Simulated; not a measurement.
# BaPbO3: the cell at several levels of theory, part 2 of 2

Plane waves. The steps go on from the part before.

### Step 3. Relaxing with r2SCAN

The cell of step 2 is the starting point.

File input.yaml:

```yaml
crystal:
  lattice:
    - [-3.0407035519, 3.0407035519, 4.4230327284]
    - [3.0407035519, -3.0407035519, 4.4230327284]
    - [3.0407035519, 3.0407035519, -4.4230327284]
  atoms:
    - { symbol: Ba, position: [0.25, 0.75, 0.5] }
    - { symbol: Ba, position: [0.75, 0.25, 0.5] }
    - { symbol: Pb, position: [0.0, 0.0, 0.0] }
    - { symbol: Pb, position: [0.5, 0.5, 0.0] }
    - { symbol: O, position: [0.6941812228, 0.1941812228, 0.8883624456] }
    - { symbol: O, position: [0.1941812228, 0.3058187772, 0.5] }
    - { symbol: O, position: [0.8058187772, 0.6941812228, 0.5] }
    - { symbol: O, position: [0.3058187772, 0.8058187772, 0.1116375544] }
    - { symbol: O, position: [0.75, 0.75, 0.0] }
    - { symbol: O, position: [0.25, 0.25, 0.0] }
kpoints:
  mp_grid: { grid: [6, 6, 6] }
hamiltonian:
  xc: r2scan
scf:
  occupations: { method: fermi_dirac, width: 0.02 }
relax:
  f_tol: 0.005
  cell: {}
output:
  write_density: true
  write_potential: true
  elf: true
  volumetric_format: npy
```

On the command line:

```console
$ dft run input.yaml --threads 4 --pin off --max-ram 6451MiB --backend cpu --events-out ev --progress --plain --runs-dir out
```

Log:

```text
Warning: RAYON_NUM_THREADS=4 ignored (pool sized by the plan → 4); use --threads N
Engine: dft, aarch64-unknown-linux-gnu
Pseudopotentials: kind: paw
Pseudopotential: Ba, paw, valence charge 10, recommended cutoff 500 eV (meta_gga), Ba.paw
Pseudopotential: Pb, paw, valence charge 14, recommended cutoff 500 eV (meta_gga), Pb.paw
Pseudopotential: O, paw, valence charge 6, recommended cutoff 500 eV (meta_gga), O.paw
Functional definition: r2SCAN
  parameter k0 = 0.174
  parameter k1 = 0.065
  parameter a1 = 4.9479
  exchange = r2scan_x(k0 = k0, k1 = k1, a1 = a1)
  correlation = r2scan_c
Crystal: 10 atoms, lattice volume = 163.579 Å³
Basis set: ecut = 500 eV, 4129 PW (Γ), exchange–correlation on 180×180×180 points (64 copies of the dense FFT grid, shifted against one another)
Bands: 52, of which v1, the nominal top of the filled ones, is band 42 counted from 1 (41 counted from 0)
Symmetry: 16 space group operations
Space group: I4/mcm (ITA 140), of the structure as read, at distance tolerance 5.5e-5 Å
k-points: 30 of 216
Non-local potential: Ba, projectors of the file, l = 0: 3, l = 1: 2, l = 2: 2, l = 3: 2
Non-local potential: Pb, projectors of the file, l = 0: 2, l = 1: 2, l = 2: 2, l = 3: 2
Non-local potential: O, projectors of the file, l = 0: 2, l = 1: 2, l = 2: 1
PAW form: soft (Blöchl's): semilocal exchange-correlation on the pseudo side does not see the compensation charge
PAW frozen core: Ba, regenerated for the run's functional (the file was generated under x = pbe(κ = 0.804, μ = 0.2195149727645171), c = pbe(β = 0.06672455060314922))
PAW frozen core: Pb, regenerated for the run's functional (the file was generated under x = pbe(κ = 0.804, μ = 0.2195149727645171), c = pbe(β = 0.06672455060314922))
PAW frozen core: O, regenerated for the run's functional (the file was generated under x = pbe(κ = 0.804, μ = 0.2195149727645171), c = pbe(β = 0.06672455060314922))
PAW one-centre angular grid: Ba, 302 points (default); XC on 160 Gauss nodes
PAW one-centre angular grid: Pb, 590 points (default); XC on 160 Gauss nodes
PAW one-centre angular grid: O, 302 points (default); XC on 160 Gauss nodes
Initial density: superposition of atomic densities (neutral atoms: chi_scale 0, normalization atom), corrected by the library's trained network
Initial wavefunctions: pseudopotential atomic-orbital guess
Functional: x = r2scan, c = r2scan; τ floored in thin density (d = 2e-4 eV/Å³)
SCF iter   1: F=—  HF=-39185.380771 eV  |F-HF|=—  |Δ(HF+E_count)|=         —  Δρ=9.98e-3  dr2=1.52e-1  dr2_τ=2.63e-1  ethr=1.77e-3  ⟨swp⟩=9.6  Hψ=8151  notcnv=0  defer=14
preconditioner: auto → Resta (q_TF=auto, 2.441 Å⁻¹)  ε∞=3.6  [insulator: Δε(μ)=0.171 eV  Ē_g=16.450 eV  σ=0.020 eV  W_gap=0.97  n_scr=50 (ndim 8)  ℏωp=26.6 eV  f_vac=0.002  D(μ)=0.01/eV (n_scr^D=0)  ε∞_Penn≈3.6]
SCF iter   2: F=—  HF=-39185.573426 eV  |F-HF|=—  |Δ(HF+E_count)|=   1.93e-1  Δρ=5.56e-3  dr2=2.95e-2  dr2_τ=4.08e-3  ethr=1.81e-4  ⟨swp⟩=3.7  Hψ=3318  notcnv=0  defer=118
SCF iter   3: F=—  HF=-39185.569421 eV  |F-HF|=—  |Δ(HF+E_count)|=   4.00e-3  Δρ=2.87e-3  dr2=1.28e-2  dr2_τ=1.90e-3  ethr=3.51e-5  ⟨swp⟩=3.1  Hψ=2870  notcnv=0  defer=118
SCF iter   4: F=—  HF=-39185.567110 eV  |F-HF|=—  |Δ(HF+E_count)|=   2.31e-3  Δρ=7.97e-4  dr2=8.06e-4  dr2_τ=1.63e-4  ethr=1.52e-5  ⟨swp⟩=2.5  Hψ=2380  notcnv=0  defer=118
SCF iter   5: F=—  HF=-39185.567096 eV  |F-HF|=—  |Δ(HF+E_count)|=   1.38e-5  Δρ=2.61e-4  dr2=6.25e-5  dr2_τ=1.22e-5  ethr=9.60e-7  ⟨swp⟩=2.2  Hψ=2189  notcnv=0  defer=118
SCF iter   6: F=—  HF=-39185.567082 eV  |F-HF|=—  |Δ(HF+E_count)|=   1.35e-5  Δρ=6.66e-5  dr2=7.10e-6  dr2_τ=5.27e-7  ethr=7.44e-8  ⟨swp⟩=2.6  Hψ=2908  notcnv=0  defer=118
SCF iter   7: F=—  HF=-39185.567083 eV  |F-HF|=—  |Δ(HF+E_count)|=   1.11e-6  Δρ=1.50e-5  dr2=4.40e-7  dr2_τ=3.09e-8  ethr=8.45e-9  ⟨swp⟩=2.0  Hψ=2560  notcnv=0  defer=118
SCF iter   8: F=-39185.567083 eV  HF=-39185.567083 eV  |F-HF|=2.41e-8  |Δ(HF+E_count)|=   1.75e-8  Δρ=4.71e-6  dr2=4.20e-8  dr2_τ=2.00e-9  ethr=1.19e-10  ⟨swp⟩=10.9  Hψ=11061  notcnv=0
SCF 1 converged in 8 iterations: F = -39185.567083 eV  dr2 = 4.20e-8
relax step   1: F+E_penalty+E_count = -39185.56708334 eV  Δ(F+E_penalty+E_count) = +0.000e0 eV  max|allowed force component| = 1.140e-1 eV/Å  Δτ_max = 0.0000 Å  P = -4.095 GPa  Ω = 163.579 Å³  (8 SCF iters, dr2 threshold 1.00e-7 eV, accepted)
Crystal: 10 atoms, lattice volume = 154.275 Å³
Basis set: ecut = 500 eV, 3903 PW (Γ), exchange–correlation on 180×180×180 points (64 copies of the dense FFT grid, shifted against one another)
Initial density: handed on by an earlier stage of this run
Initial wavefunctions: those handed on with the density
iter 1 solved again at ethr=4.54e-5 eV; its pass at ethr=3.10e-3 eV (dr2=3.82e-2 eV) is discarded
SCF iter   1: F=—  HF=-39185.419188 eV  |F-HF|=—  |Δ(HF+E_count)|=         —  Δρ=5.57e-3  dr2=3.71e-2  dr2_τ=1.81e-1  ethr=4.54e-5  ⟨swp⟩=4.1  Hψ=9035  notcnv=0
preconditioner: auto → Resta (q_TF=auto, 2.465 Å⁻¹)  ε∞=3.7  [insulator: Δε(μ)=0.162 eV  Ē_g=16.701 eV  σ=0.020 eV  W_gap=0.96  n_scr=50 (ndim 8)  ℏωp=27.4 eV  f_vac=0.000  D(μ)=0.02/eV (n_scr^D=0)  ε∞_Penn≈3.7]
SCF iter   2: F=—  HF=-39185.633102 eV  |F-HF|=—  |Δ(HF+E_count)|=   2.14e-1  Δρ=3.08e-3  dr2=1.27e-2  dr2_τ=4.12e-4  ethr=4.42e-5  ⟨swp⟩=4.3  Hψ=3627  notcnv=0
SCF iter   3: F=—  HF=-39185.631919 eV  |F-HF|=—  |Δ(HF+E_count)|=   1.18e-3  Δρ=7.46e-4  dr2=9.74e-4  dr2_τ=1.13e-4  ethr=1.51e-5  ⟨swp⟩=3.4  Hψ=2640  notcnv=0
SCF iter   4: F=—  HF=-39185.632049 eV  |F-HF|=—  |Δ(HF+E_count)|=   1.29e-4  Δρ=7.21e-4  dr2=7.46e-4  dr2_τ=9.37e-5  ethr=1.16e-6  ⟨swp⟩=2.8  Hψ=3111  notcnv=0
SCF iter   5: F=—  HF=-39185.631925 eV  |F-HF|=—  |Δ(HF+E_count)|=   1.24e-4  Δρ=2.09e-4  dr2=6.23e-5  dr2_τ=5.34e-6  ethr=8.89e-7  ⟨swp⟩=2.1  Hψ=2686  notcnv=0
SCF iter   6: F=—  HF=-39185.631932 eV  |F-HF|=—  |Δ(HF+E_count)|=   7.72e-6  Δρ=1.05e-4  dr2=1.62e-5  dr2_τ=1.34e-6  ethr=7.41e-8  ⟨swp⟩=2.2  Hψ=2765  notcnv=0
SCF iter   7: F=-39185.631929 eV  HF=-39185.631929 eV  |F-HF|=1.85e-8  |Δ(HF+E_count)|=   3.59e-6  Δρ=1.62e-5  dr2=3.58e-7  dr2_τ=1.52e-8  ethr=1.19e-9  ⟨swp⟩=10.8  Hψ=13004  notcnv=0
SCF 2 converged in 7 iterations: F = -39185.631929 eV  dr2 = 3.58e-7
relax step   2: F+E_penalty+E_count = -39185.63192873 eV  Δ(F+E_penalty+E_count) = -6.485e-2 eV  max|allowed force component| = 8.449e-2 eV/Å  Δτ_max = 0.0108 Å  P = +2.553 GPa  Ω = 154.275 Å³  energy of the carried Pulay correction = +2.415e-3 eV  (7 SCF iters, dr2 threshold 1.00e-6 eV, accepted)
Crystal: 10 atoms, lattice volume = 157.776 Å³
Basis set: ecut = 500 eV, 3951 PW (Γ), exchange–correlation on 180×180×180 points (64 copies of the dense FFT grid, shifted against one another)
iter 1 solved again at ethr=1.76e-5 eV; its pass at ethr=3.10e-3 eV (dr2=1.48e-2 eV) is discarded
SCF iter   1: F=—  HF=-39185.588740 eV  |F-HF|=—  |Δ(HF+E_count)|=         —  Δρ=4.74e-3  dr2=1.47e-2  dr2_τ=2.66e-1  ethr=1.76e-5  ⟨swp⟩=4.5  Hψ=7971  notcnv=0
preconditioner: auto → Resta (q_TF=auto, 2.456 Å⁻¹)  ε∞=3.7  [insulator: Δε(μ)=0.173 eV  Ē_g=16.558 eV  σ=0.020 eV  W_gap=0.97  n_scr=50 (ndim 8)  ℏωp=27.1 eV  f_vac=0.002  D(μ)=0.02/eV (n_scr^D=0)  ε∞_Penn≈3.7]
SCF iter   2: F=—  HF=-39185.668183 eV  |F-HF|=—  |Δ(HF+E_count)|=   7.94e-2  Δρ=2.46e-3  dr2=6.12e-3  dr2_τ=2.95e-4  ethr=1.75e-5  ⟨swp⟩=3.5  Hψ=3297  notcnv=0
SCF iter   3: F=—  HF=-39185.668242 eV  |F-HF|=—  |Δ(HF+E_count)|=   5.90e-5  Δρ=1.62e-3  dr2=3.28e-3  dr2_τ=4.88e-4  ethr=7.29e-6  ⟨swp⟩=3.2  Hψ=3191  notcnv=0
SCF iter   4: F=—  HF=-39185.667600 eV  |F-HF|=—  |Δ(HF+E_count)|=   6.43e-4  Δρ=3.93e-4  dr2=1.80e-4  dr2_τ=1.65e-5  ethr=3.90e-6  ⟨swp⟩=2.3  Hψ=2325  notcnv=0
SCF iter   5: F=—  HF=-39185.667624 eV  |F-HF|=—  |Δ(HF+E_count)|=   2.40e-5  Δρ=2.41e-4  dr2=6.20e-5  dr2_τ=9.19e-6  ethr=2.14e-7  ⟨swp⟩=2.0  Hψ=2676  notcnv=0
SCF iter   6: F=—  HF=-39185.667630 eV  |F-HF|=—  |Δ(HF+E_count)|=   6.00e-6  Δρ=1.27e-4  dr2=1.56e-5  dr2_τ=1.61e-6  ethr=7.38e-8  ⟨swp⟩=2.1  Hψ=2668  notcnv=0
SCF iter   7: F=-39185.667633 eV  HF=-39185.667633 eV  |F-HF|=1.25e-7  |Δ(HF+E_count)|=   3.39e-6  Δρ=1.20e-5  dr2=1.13e-7  dr2_τ=1.81e-8  ethr=1.19e-9  ⟨swp⟩=10.5  Hψ=13122  notcnv=0
SCF 3 converged in 7 iterations: F = -39185.667633 eV  dr2 = 1.13e-7
relax step   3: F+E_penalty+E_count = -39185.66763309 eV  Δ(F+E_penalty+E_count) = -3.570e-2 eV  max|allowed force component| = 2.486e-2 eV/Å  Δτ_max = 0.0393 Å  P = -0.164 GPa  Ω = 157.776 Å³  energy of the carried Pulay correction = +1.490e-3 eV  (7 SCF iters, dr2 threshold 1.00e-6 eV, accepted)
[... 11 lines left out ...]
relax step   4: F+E_penalty+E_count = -39185.66878020 eV  Δ(F+E_penalty+E_count) = -1.147e-3 eV  max|allowed force component| = 8.461e-3 eV/Å  Δτ_max = 0.0113 Å  P = -0.070 GPa  Ω = 157.676 Å³  energy of the carried Pulay correction = +1.516e-3 eV  (7 SCF iters, dr2 threshold 7.47e-8 eV, accepted)
[... 12 lines left out ...]
relax step   5: F+E_penalty+E_count = -39185.66898298 eV  Δ(F+E_penalty+E_count) = -2.028e-4 eV  max|allowed force component| = 4.428e-4 eV/Å  Δτ_max = 0.0063 Å  P = -0.001 GPa  Ω = 157.601 Å³  energy of the carried Pulay correction = +1.535e-3 eV  (7 SCF iters, dr2 threshold 1.98e-8 eV, accepted)
Initial wavefunctions: pseudopotential atomic-orbital guess (no wavefunctions were taken with the density)
iter 1 solved again at ethr=8.75e-8 eV; its pass at ethr=3.10e-3 eV (dr2=7.35e-5 eV) is discarded
SCF iter   1: F=—  HF=-39185.667343 eV  |F-HF|=—  |Δ(HF+E_count)|=         —  Δρ=8.58e-5  dr2=1.07e-6  dr2_τ=4.36e-6  ethr=8.75e-8  ⟨swp⟩=5.4  Hψ=14105  notcnv=0
preconditioner: auto → Resta (q_TF=auto, 2.457 Å⁻¹)  ε∞=3.7  [insulator: Δε(μ)=0.126 eV  Ē_g=16.574 eV  σ=0.020 eV  W_gap=0.91  n_scr=50 (ndim 8)  ℏωp=27.1 eV  f_vac=0.001  D(μ)=0.05/eV (n_scr^D=0)  ε∞_Penn≈3.7]
SCF iter   2: F=—  HF=-39185.667304 eV  |F-HF|=—  |Δ(HF+E_count)|=   3.96e-5  Δρ=4.46e-5  dr2=3.01e-7  dr2_τ=3.56e-7  ethr=1.27e-9  ⟨swp⟩=2.8  Hψ=2750  notcnv=0
SCF iter   3: F=—  HF=-39185.667305 eV  |F-HF|=—  |Δ(HF+E_count)|=   6.93e-7  Δρ=6.61e-6  dr2=4.19e-8  dr2_τ=8.86e-9  ethr=3.58e-10  ⟨swp⟩=2.0  Hψ=2760  notcnv=0
SCF iter   4: F=—  HF=-39185.667305 eV  |F-HF|=—  |Δ(HF+E_count)|=   7.72e-9  Δρ=7.56e-7  dr2=3.55e-10  dr2_τ=1.02e-10  ethr=4.99e-11  ⟨swp⟩=2.0  Hψ=2350  notcnv=0
SCF iter   5: F=-39185.667305 eV  HF=-39185.667305 eV  |F-HF|=1.46e-11  |Δ(HF+E_count)|=  6.62e-10  Δρ=2.53e-7  dr2=6.98e-11  dr2_τ=1.09e-11  ethr=1.00e-12  ⟨swp⟩=11.2  Hψ=10156  notcnv=0
SCF 6 converged in 5 iterations: F = -39185.667305 eV  dr2 = 6.98e-11
relax step   6: F+E_penalty+E_count = -39185.66730455 eV  Δ(F+E_penalty+E_count) = +1.678e-3 eV  max|allowed force component| = 4.619e-4 eV/Å  Δτ_max = 0.0000 Å  P = +0.008 GPa  Ω = 157.601 Å³  stress off target by 1.03e-2 GPa  SCF on the basis re-selected at this cell (its energy is not comparable with the rows above)  (5 SCF iters)
basis re-selected at this cell: Δ(F+E_penalty+E_count) = +1.678e-3 eV, ΔP = +0.009 GPa vs the last step (what re-selecting the basis moved, of the pressure what is left beyond the Pulay correction that the steps carried, after the strain that the cell walked since its last selection, with what the two solves' SCF thresholds leave and, on support functions, any second-order correction that the steps lacked; it is no measure of the basis error at this ecutwfc). This SCF's stress stands 1.03e-2 GPa from its target on what of the cell is left free (relax.cell.stress_tol is 5.00e-2 GPa) and its largest allowed force component is 4.62e-4 eV/Å (relax.f_tol is 5.00e-3 eV/Å): within both
SCF converged after 5 iterations
Free energy (F): -39185.667305 eV
Harris-Foulkes:  -39185.667305 eV  (|F-HF|=1.46e-11)
Internal energy: -39185.667196 eV  (E = F + TS)
E sigma→0 (E₀):  -39185.667250 eV
Entropy (-TS):   -0.000108 eV (-0.011 meV/atom)
Fermi energy:    8.818262 eV
--- Per-component energies (eV) ---
  E_band       = -87.006707
  E_kinetic    = 1978.060652
  E_local      = -4630.846301  (includes V_loc(G=0)·N_el)
  E_nonlocal   = 1110.834512
  E_hartree    = 1805.832963
  E_xc         = -1164.155561
  E_vxc        = -1210.191758  (∫ρ·V_xc dr)
  E_paw        = -32357.864470  (= ΣΔE_a)
  E_vpaw       = -1021.717947  (= ΣTr[D̂ρ^β])
  E_aug_tail   = 0.006072  (compensation charges beyond the density's cutoff)
  E_vtau       = 75.182012  (kinetic-family band-sum trace: ∫τ·v_τ [+ j·A + Jᵃ·Aᵃ] dr)
  E_ewald      = -5929.415254
  E_core_change = 1.880191  (= ΣΔE_core)
  E_smearing   = -0.000108  (= −TS)
  E_closure    = -0.000000  (closes the sum)
  Σ components = -39185.667305   (vs F -39185.667305, Δ=0.00e0)
--- Forces (eV/Å), atoms counted from 1 ---
  atom   1  Ba     0.00000000     0.00000000     0.00000000
  atom   2  Ba     0.00000000    -0.00000000     0.00000000
  atom   3  Pb    -0.00000000     0.00000000     0.00000000
  atom   4  Pb    -0.00000000     0.00000000     0.00000000
  atom   5  O      0.00046192     0.00046192    -0.00000000
  atom   6  O     -0.00046192     0.00046192    -0.00000000
  atom   7  O      0.00046192    -0.00046192     0.00000000
  atom   8  O     -0.00046192    -0.00046192     0.00000000
  atom   9  O      0.00000000     0.00000000     0.00000000
  atom  10  O     -0.00000000     0.00000000     0.00000000
  max |Σ_I F_I| component: 2.49e-18 eV/Å
--- Stress (GPa, compression-positive) ---
        0.010339       0.000000       0.000000
        0.000000       0.010339      -0.000000
        0.000000       0.000000       0.002122
  P = ⅓ Tr σ = 0.0076 GPa (0.076 kbar)
--- Band table (eV; the first three rows and the last of 30) ---
  k-point 0: bands = ["-16.9465", "-16.8249", "-9.7647", "-9.6534", "-9.4149", "-8.5350", "-8.5350", "-8.3375", "-7.2282", "-7.2080", "-6.9055", "-6.9031", "-6.9031", "-6.8152", "-6.8152", "-6.8053", "-4.8696", "-4.7623", "-2.0380", "-2.0380", "-1.7725", "-1.6927", "-1.6927", "-1.6832", "-0.2925", "4.7358", "4.7358", "4.8397", "6.4386", "7.3635", "7.4620", "7.4620", "7.6220", "7.7271", "7.7271", "8.1623", "8.1623", "8.1910", "8.5021", "8.5021", "8.5931", "8.7468", "8.8729", "14.0284", "14.2870", "14.3857", "14.3857", "15.0327", "15.5819", "16.7120", "16.7528", "16.7528"]
  k-point 1: bands = ["-16.9340", "-16.8326", "-9.7239", "-9.5583", "-9.3846", "-8.9743", "-8.5581", "-8.3581", "-7.2139", "-6.8971", "-6.8903", "-6.8884", "-6.8266", "-6.8265", "-6.8147", "-6.7167", "-5.2279", "-4.7768", "-1.9834", "-1.9287", "-1.7351", "-1.7119", "-1.6675", "-1.6049", "0.0317", "4.2031", "4.7462", "4.8194", "6.8765", "7.2189", "7.2954", "7.4266", "7.4364", "7.5535", "7.5992", "8.0646", "8.0989", "8.1137", "8.1941", "8.2657", "8.5245", "8.7084", "9.4256", "14.3607", "14.4071", "14.7030", "14.7452", "15.5475", "15.5987", "16.8087", "16.8893", "17.0368"]
  k-point 2: bands = ["-16.9087", "-16.8480", "-9.7209", "-9.5389", "-9.4999", "-8.9580", "-8.5956", "-8.3981", "-7.2152", "-6.8854", "-6.8617", "-6.8600", "-6.8490", "-6.8414", "-6.8137", "-6.1038", "-6.0893", "-4.7597", "-1.8725", "-1.6950", "-1.6584", "-1.6506", "-1.6086", "-1.5579", "0.9260", "3.6822", "4.7497", "4.7624", "6.0825", "6.7337", "6.8591", "6.9174", "7.3867", "7.5771", "7.5873", "7.7713", "7.8121", "7.9656", "8.0116", "8.0537", "8.5414", "8.7018", "10.9760", "14.1404", "15.2268", "15.6221", "15.7473", "16.0156", "16.6325", "16.6353", "17.0392", "17.3764"]
  k-point 29: bands = ["-16.8935", "-16.8602", "-9.8014", "-9.7006", "-9.5112", "-8.5913", "-8.5913", "-8.3157", "-7.2285", "-6.8840", "-6.8583", "-6.8583", "-6.8472", "-6.8472", "-6.8046", "-6.6613", "-5.8557", "-4.7629", "-1.8254", "-1.8254", "-1.6312", "-1.6312", "-1.5650", "-1.4031", "1.6724", "3.5316", "4.6490", "4.6490", "5.1573", "6.3526", "6.6810", "7.3247", "7.3247", "7.3978", "7.4758", "7.4758", "7.9814", "7.9814", "8.0184", "8.0184", "8.6016", "8.6409", "12.3151", "13.9287", "15.2642", "15.4338", "16.5087", "16.8202", "17.0855", "17.0855", "17.3864", "17.3864"]
--- Relaxed structure (5 steps of the walk, 5 accepted, 1 SCFs on fresh bases) ---
  F+E_penalty+E_count = -39185.66730455 eV   max|allowed force component| = 4.619e-4 eV/Å   (the final SCF, on the basis selected at the relaxed cell)
  cell:  # Å, volume = 157.6011 Å³
    - [-3.0082168260221143, 3.0082168260221143, 4.353925923241411]
    - [3.0082168260221143, -3.0082168260221143, 4.353925923241411]
    - [3.0082168260221143, 3.0082168260221143, -4.353925923241411]
  atoms:
    - { symbol: Ba, position: [0.25, 0.7500000000000001, 0.5000000000000001] }
    - { symbol: Ba, position: [0.7500000000000001, 0.25, 0.5000000000000001] }
    - { symbol: Pb, position: [-1.2836265536339197e-19, -7.762520628517339e-35, -1.2836265536339315e-19] }
    - { symbol: Pb, position: [0.5, 0.5, -1.2836265536339183e-19] }
    - { symbol: O, position: [0.7020531091678728, 0.20205310916787264, 0.9041062183357453] }
    - { symbol: O, position: [0.20205310916787264, 0.2979468908321274, 0.5] }
    - { symbol: O, position: [0.7979468908321274, 0.7020531091678728, 0.5] }
    - { symbol: O, position: [0.29794689083212744, 0.7979468908321273, 0.09589378166425475] }
    - { symbol: O, position: [0.75, 0.75, -1.2836265536339192e-19] }
    - { symbol: O, position: [0.25, 0.25, -1.2836265536339195e-19] }
```

It took 57 s on 4 threads of Arm Neoverse V1, shared host; peak memory 1.1 GiB.

Step by step:

```tsv
step	energy change (meV/atom)	largest force (eV/Å)	pressure (GPa)	volume (Å³/atom)
1	0.0	0.1140	-4.10	16.358
2	-6.5	0.0845	2.55	15.428
3	-10.1	0.0249	-0.16	15.778
4	-10.2	0.0085	-0.07	15.768
5	-10.2	0.0004	0.00	15.760
6	-10.0	0.0005	0.01	15.760
```

Step 6 solves the same cell on a plane-wave basis chosen anew, so the energy can jump there without a move.

The table lists every geometry solved, with passes on a fresh basis, whose energies don't compare exactly with the rows above.

|  | before | after | change |
| --- | --- | --- | --- |
| a (Å) | 6.081 | 6.016 | -1.07 % |
| c (Å) | 8.846 | 8.708 | -1.56 % |
| volume (Å³/atom) | 16.358 | 15.760 | -3.65 % |
| shortest distance (Å) | 2.203 | 2.166 | -1.69 % |
| space group | I4/mcm | I4/mcm | same |

The maps below are laid out on this run's own conventional cell (a, b, c = 6.016, 6.016, 8.708 Å).

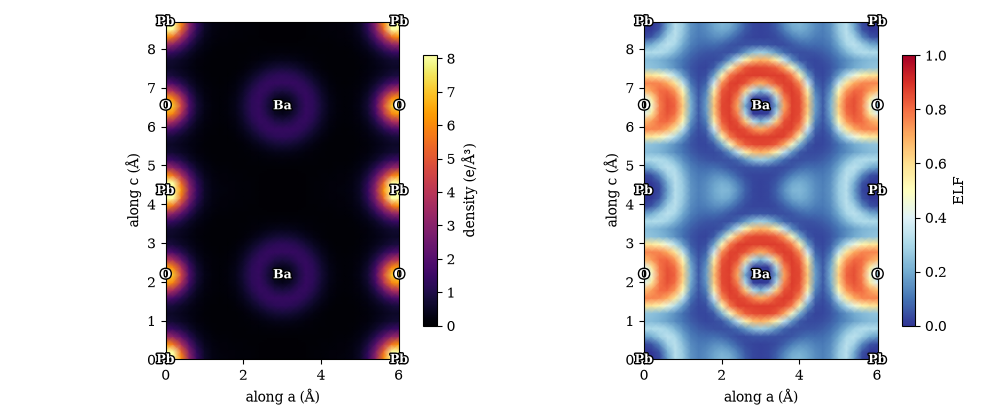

Density (left) and ELF (right) in a lattice plane of the grid's cell (edges 6.02 and 8.71 Å, at 0.000 of the third edge), which holds Ba and Pb and O. Only atoms in the plane are labelled; the density scale stops at 8.09 e/Å³. Both are smooth fields of the valence electrons: close to the nuclei they are not physical.

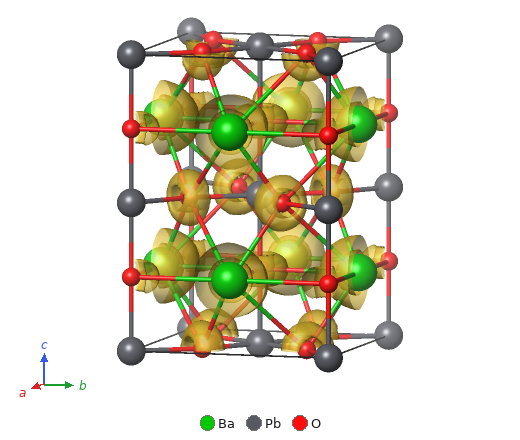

Surface of ELF = 0.80, drawn in one cell.

Outside the cores ELF peaks at 0.86 beside O, off the lines to its neighbours, 0.6 Å from O; 0.86 in the shell around O, 0.7 Å from O.

### Step 4. Results

The summary covers parts 1 to 2.

| level | a (Å) | c (Å) | volume (Å³/atom) | space group | SCF geometries |
| --- | --- | --- | --- | --- | --- |
| PBE | 6.081 | 8.846 | 16.358 | I4/mcm | 7 |
| r2SCAN | 6.016 | 8.708 | 15.760 | I4/mcm | 6 |

What this shows: From the start to the first minimum the volume moved by +2.9 %. r2SCAN gives the smallest cell and PBE the largest; they differ by 3.8 % in volume, a mean of 1.2 % in length.
